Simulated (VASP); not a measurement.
# Structure of CoSn

CoSn, hexagonal, space group P6/mmm (No. 191), with a = 5.209 Å and c = 4.153 Å. The picture shows the structure after relaxing cell and atoms with PBEsol in VASP.

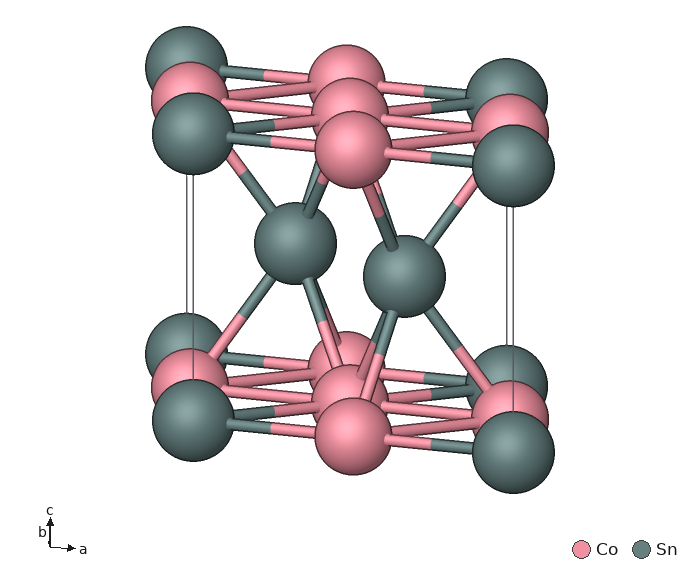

Around each Co lie six Sn and four Co, 2.56–2.60 Å away. Each Sn has six Co neighbours, 2.56–2.60 Å away.

The conventional cell holds 3 formula units in 97.6 Å³, which makes a density of 9.07 g/cm³.

Measured cost: 36 s on 8 MPI ranks of Intel Xeon 6975P-C (Granite Rapids), shared host (VASP, cell relaxation, PBEsol, spin-polarised, CoSn, 6 atoms, k-mesh 9×9×8, cutoff 270 eV).
